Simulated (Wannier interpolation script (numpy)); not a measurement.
# The intrinsic anomalous Hall effect of FePt

Tetraferroplatinum (FePt) in the tetragonal space group P4/mmm; a = 2.724 Å and c = 3.720 Å. The ferromagnetic state has a spin moment of 3.32 μB a primitive cell. The sum runs over 110 × 110 × 88 k-points of a Wannier model, built from a PBEsol run with spin–orbit coupling in Quantum ESPRESSO on 5 × 5 × 4 points, with Fermi occupations at 300 K. Moments lie along the c axis. The conductivity is counted along the magnetisation, which points against the majority spins.

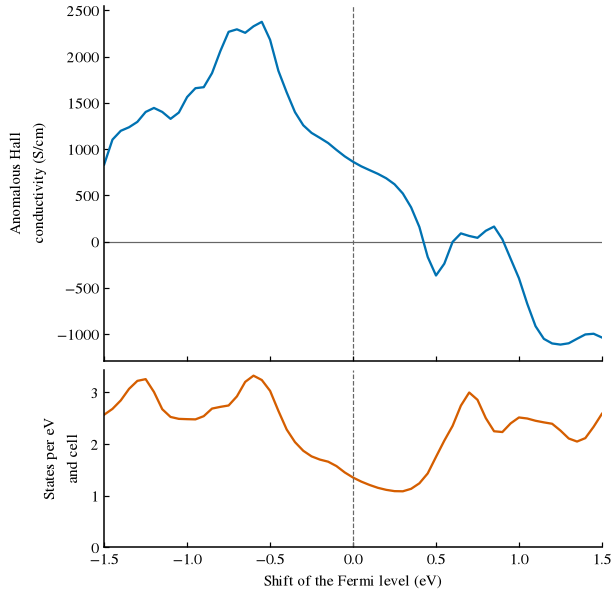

The anomalous Hall conductivity of the neutral crystal, at zero shift, is 863 S/cm. Within 0.1 eV to either side it lies between 772 and 991 S/cm. The curve crosses zero at about +0.40, +0.60 and +0.90 eV. The curve lies farthest from zero at −0.55 eV, with 2380 S/cm. The unnamed code, with its own potentials, gives 888 S/cm for the same cell. Small kinks in the curve can come from the finite mesh. The lower panel shows the density of states on the same axis. The shift moves the filling alone; the bands stay those of the pure crystal. The sum holds the intrinsic contribution only, without scattering.

The value at the Fermi level (S/cm) on finer and finer k meshes:

| mesh | at 0 K | at 300 K |
| --- | --- | --- |
| 35 × 35 × 28 | 857 | 847 |
| 75 × 75 × 60 | 845 | 859 |
| 110 × 110 × 88 | 854 | 863 |

Values given without a source come from calculations.

Wall times in the study that this comes from, which may hold more runs than are used here (PBEsol, spin-orbit, FePt, 2 atoms, cutoff 1047.6 eV), on shared hosts:

| program | run | k-mesh | hardware | wall time |
| --- | --- | --- | --- | --- |
| Quantum ESPRESSO's pw.x | SCF | 8×8×6 | 4 MPI ranks of Arm Neoverse N1 | 2.1 min |
| Quantum ESPRESSO's pw.x | states at fixed density | 5×5×4 | 4 MPI ranks of Arm Neoverse N1 | 4.1 min |
| Wannier interpolation script | sums over meshes up to 110×110×88 | 5×5×4 | 4 threads of Arm Neoverse N1 | 4.3 min |

Each time is that of one step. Some steps read the files of earlier runs, which need not all be listed here.
